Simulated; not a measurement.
# CaO (Fm-3m): Sn_Ca, q = 0, part 2 of 2

Aim: the structure, spin and electronic states of Sn_Ca in CaO (Fm-3m) with charge 0. The model is a cell of 54 host atoms with 1 Ca taken out and 1 Sn put in.

Plane-wave PAW DFT, r2SCAN; relaxation and single points of a defect supercell.

So far: Starting point; Relaxing the atoms, r2SCAN.

### 3. Levels and charges at this geometry

Level of this step: plane-wave PAW DFT, r2SCAN; single point of a neutral defect supercell on the structure relaxed with r2SCAN; PAW set soft_1.

Defect states can disperse in a cell of this size, so the energy is taken again at a 2×2×2 shifted mesh, on the relaxed structure. This run also reports how far each state near the gap is spread.

The sampling is now a 2×2×2 shifted mesh.

q0.point/input.yaml reads:

```yaml
crystal:
  checkpoint: "../q0.relax.run"
  host: checkpoint
basis:
  ecutwfc: 500
  xc_grid: 2
hamiltonian:
  xc: r2scan
  pseudopotentials: { kind: paw, paw: { folder: soft_1 } }
kpoints:
  mp_grid: { grid: [2, 2, 2], shift: [0.5, 0.5, 0.5] }
scf:
  occupations: { method: fermi_dirac, width: 0.01 }
  max_iter: 100
output:
  forces: true
  eigenvalues: true
  charged_corrections:
    epsilon: 3.85
    static_epsilon: 16.67
    defect_position: [0.666667, 0.666667, 0.333333]
  eigenstates: { localisation: true }
  populations: true
  band_densities: [{ bands: [v1, v1] }, { bands: [c1, c1] }]
  write_density: true
  write_potential: true
  volumetric_format: npy
checkpoint:
  read: "../q0.relax.run"
  write: "../q0.point.run"
  compress: false
  write_wavefunctions: false
  write_every: 100000
```

Command:

```
> dft run input.yaml --threads 4 --pin off --max-ram 15073MiB --backend cpu --events-out ev --progress --plain --runs-dir out
```

Numbers of over 12 decimals in the logs are rounded to 6 here.

The log of the run:

```text
[...]
crystal.checkpoint: the structure is that of <dir>, a `relax` run, at its step 5: its result, under r2scan at a charge of 0 e; 54 atoms read, 0 with a starting moment; crystal.structure_sha256 for this input is
[...]
Crystal: 54 atoms, lattice volume = 744.345 Å³
Basis set: ecut = 500 eV, 18883 PW (Γ), exchange–correlation on 150×150×150 points (8 copies of the dense FFT grid, shifted against one another)
Bands: 272, of which v1, the nominal top of the filled ones, is band 218 counted from 1 (217 counted from 0)
Symmetry: 1 space group operations
[...]
k-points: 4 of 8 (time reversal used)
[...]
SCF iter   6: F=-68852.523272 eV  HF=-68852.523272 eV  |F-HF|=2.02e-9  |Δ(HF+E_count)|=   1.71e-7  Δρ=1.84e-6  dr2=1.79e-8  dr2_τ=2.76e-9  ethr=2.29e-11  ⟨swp⟩=18.0  Hψ=9149  notcnv=0
SCF 1 converged in 6 iterations: F = -68852.523272 eV  dr2 = 1.79e-8
[...]
SCF converged after 6 iterations
Free energy (F): -68852.523272 eV
[...]
Internal energy: -68852.523272 eV  (E = F + TS)
E sigma→0 (E₀):  -68852.523272 eV
Fermi energy:    10.749462 eV
[...]
--- Forces (eV/Å), atoms counted from 1 ---
  atom   1  Ca    -0.00081444    -0.00256176    -0.01077176
  atom   2  O     -0.00627078    -0.00881683    -0.00016039
  [... 10 atoms left out ...]
  atom  13  Ca     0.00741886     0.00092716    -0.00646476
  [... 14 atoms left out ...]
  atom  28  O     -0.01635015    -0.01307466    -0.04156727
  [... 3 atoms left out ...]
  atom  32  O     -0.01242533    -0.04127576    -0.01343003
  [... 1 atom left out ...]
  atom  34  O      0.04600506     0.01136777     0.01464867
  [... 2 atoms left out ...]
  atom  37  Ca     0.00374492     0.00458557    -0.00350540
  [... 6 atoms left out ...]
  atom  44  O     -0.03974558    -0.01085095    -0.01188201
  [... 1 atom left out ...]
  atom  46  O      0.01220138     0.04399079     0.01065108
  [... 2 atoms left out ...]
  atom  49  Ca    -0.00160991    -0.00058285    -0.00204920
  atom  50  O      0.01300152     0.01167415     0.04138147
  atom  51  Sn    -0.00812578    -0.00812365     0.00079907
  [... 3 atoms left out ...]
  max |Σ_I F_I| component: 3.81e-2 eV/Å
--- Band table (eV) ---
[...]
[... further k-points left out ...]
--- Löwdin populations: 54 sites ---
  site symbol       q [e]
     0     Ca      8.3337
     1      O      7.3677
  [... 10 atoms left out ...]
    12     Ca      8.3357
  [... 14 atoms left out ...]
    27      O      7.2542
  [... 3 atoms left out ...]
    31      O      7.2588
  [... 1 atom left out ...]
    33      O      7.2499
  [... 2 atoms left out ...]
    36     Ca      8.3357
  [... 6 atoms left out ...]
    43      O      7.2599
  [... 1 atom left out ...]
    45      O      7.2510
  [... 2 atoms left out ...]
    48     Ca      8.3359
    49      O      7.2555
    50     Sn     13.3515
  [... 3 atoms left out ...]
  spilling = 0.017597 (of n_electrons = 436.000000)
--- Band densities, each state counted as filled ---
  window                                       electrons  max residual (eV)  cut levels
  bands: [v1, v1]                               2.000000             2.7e-9           0
  bands: [c1, c1]                               2.000000             5.0e-5           0
```

It took 2 min on 4 threads of Arm Neoverse V1, shared host; peak memory 4.8 GiB; 7.7 min of CPU time.

The column dr2 measures how far the density is from self-consistency, as an energy; F and HF (Harris–Foulkes) agree once it is small.

Under r2SCAN at a 2×2×2 shifted mesh the largest force component on this structure is 0.05 eV/Å.

From eigenstates.tsv, first k-point; energies on the run's zero. The participation number counts the atoms that a state is spread over, of 54; bands count from 0.

```csv
spin,band,energy (eV),occupation,participation,largest share on,share
both,212,7.153,2.00,25.1,O4,0.07
both,213,7.155,2.00,25.9,O22,0.06
both,214,7.284,2.00,28.0,O54,0.05
both,215,7.446,2.00,28.7,O26,0.04
both,216,7.446,2.00,28.7,O26,0.04
both,217,9.388,2.00,7.2,Sn51,0.28
both,218,12.267,0.00,45.9,Ca25,0.03
both,219,12.319,0.00,45.0,Ca17,0.03
both,220,12.320,0.00,45.1,Ca3,0.03
both,221,12.714,0.00,37.5,Sn51,0.07
both,222,12.777,0.00,44.7,Ca23,0.04
```

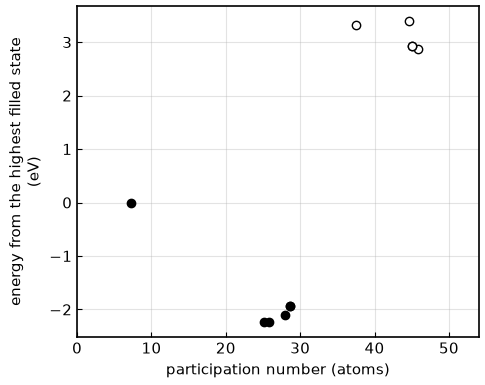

States next to the filling edge at the first k-point: energy against spread. Filled marks are occupied, open marks empty.

Under r2SCAN at the first k-point of a 2×2×2 shifted mesh, the highest filled state is spread over 7 of 54 atoms, and the lowest empty one, 2.88 eV above it, is spread over 46 of 54 atoms.

Valence electrons by atom (Löwdin), nearest atoms first, with the excess over far atoms of the same element, which can also hold differences between inequivalent host sites (the log counts sites from 0):

```csv
atom,distance from the centre (Å),electrons,excess
Sn51,0.02,13.352,-
O34,2.47,7.250,-0.118
O46,2.48,7.251,-0.117
O50,2.48,7.256,-0.113
O28,2.49,7.254,-0.114
O32,2.49,7.259,-0.109
O44,2.50,7.260,-0.108
Ca49,3.39,8.336,0.001
```

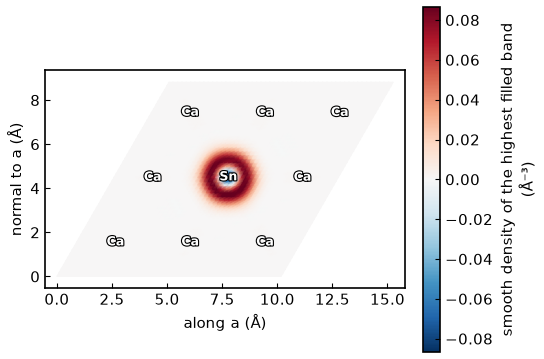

Smooth density of the highest filled band in the ac plane at fractional y = 0.667, through the centre, with atoms of Ca and Sn within 0.45 Å of it.

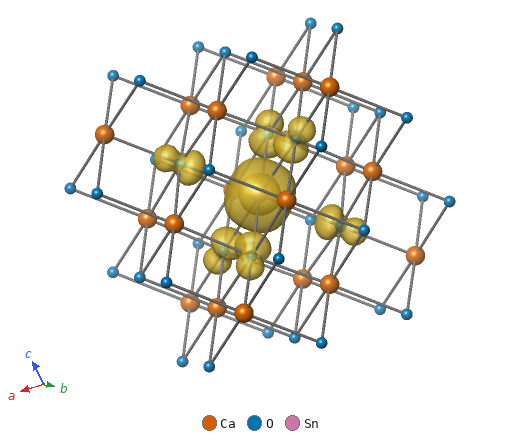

Surfaces of smooth density of the highest filled band = ±0.065 Å⁻³, which hold about 50 % of the integral of its size. The two colours are the two signs. Atoms within 5.5 Å of the centre are drawn.

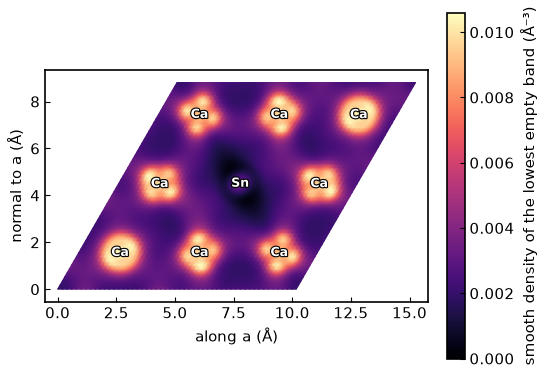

Smooth density of the lowest empty band in the ac plane at fractional y = 0.667, through the centre, with atoms of Ca and Sn within 0.45 Å of it.

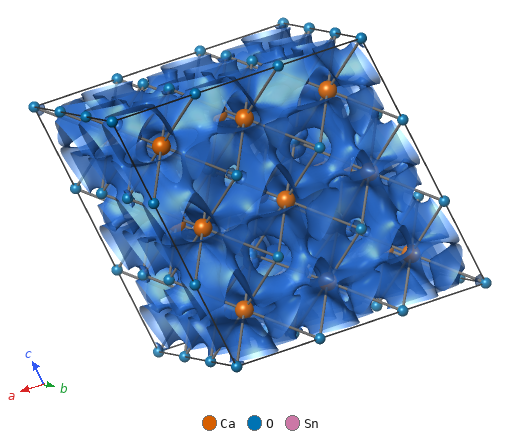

Surface of smooth density of the lowest empty band = 0.0025 Å⁻³, which holds about 70 % of the integral of its size. Bonds to atoms that aren't drawn are left out.

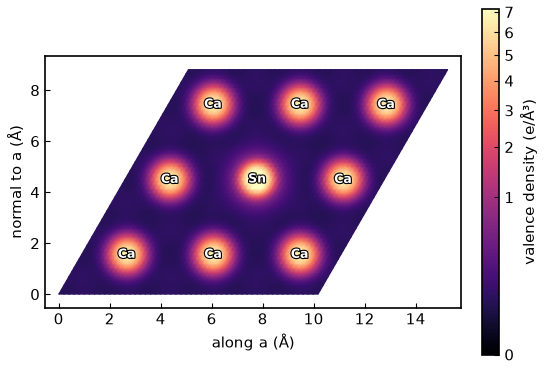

Valence density in the ac plane at fractional y = 0.667, through the centre, with atoms of Ca and Sn within 0.45 Å of it. It is the smooth field of the valence electrons, not physical close to the nuclei. The colour scale is stretched toward low values.

From the caveats of place-levels on the r2SCAN run of this state at a 2×2×2 shifted mesh, each cut to its opening words:

- charge 0: its alignment with the host at atomic sites is doubtful: the cell is too small to show whether the defect's potential has decayed: take a larger one

### 4. Summary of results

* charge: 0
* total moment: none, the run has no spin polarisation
* energy gained in the first finished relaxation of this state as set up: 0.80 eV, from the randomly displaced start
* largest displacement from the ideal sites: 0.10 Å
* neighbours of Sn51: O 2.46, O 2.47, O 2.48, O 2.49, O 2.50, O 2.51 Å
* move of Sn51 off its site: 0.02 Å
* highest filled state at the first k-point: spread over 7 of 54 atoms
* lowest empty state at the first k-point: 2.88 eV above it, spread over 46 of 54 atoms

**Reading.** At charge 0 the cell relaxes by 0.80 eV from its start (a figure that depends in part on that start) in its first finished relaxation; after the last one (r2SCAN) atoms stand up to 0.10 Å from the ideal sites; at the first k-point the highest filled state is spread over 7 of 54 atoms and the lowest empty one lies 2.88 eV above it. place-levels (r2SCAN) holds charge 0 at 0 μB, and puts (+1/0) at 2.16 eV (no change of the lowest state) and (0/−1) at 4.23 eV (with band filling) above the valence top, with a gap of 4.20 eV. The energy fell by 0.799 eV from the randomly displaced start; against the sites as typed, O44 ends farthest off, by 0.10 Å, once the mean shift is taken out. Keep in mind: r2SCAN makes the gap too small and tends to spread out bound carriers; spin–orbit coupling, which can matter with heavy atoms, is left out.

[Logs are printed without paths, hosts, clocks, repeated set-up lines and the standing remarks that a program may print on its own settings, such as how far it seeks lower states.]

[Hosts, paths, dates, database ids (printed as entryN), source tags and the programs' standing remarks are cut or masked in the printed files.]

[A defect's name tells the site on which it was built; relaxed atoms can leave that site.]

[For some hosts the program warned that the k-mesh of the response run may be too coarse for force constants and the static dielectric constant; such warnings are not shown here.]
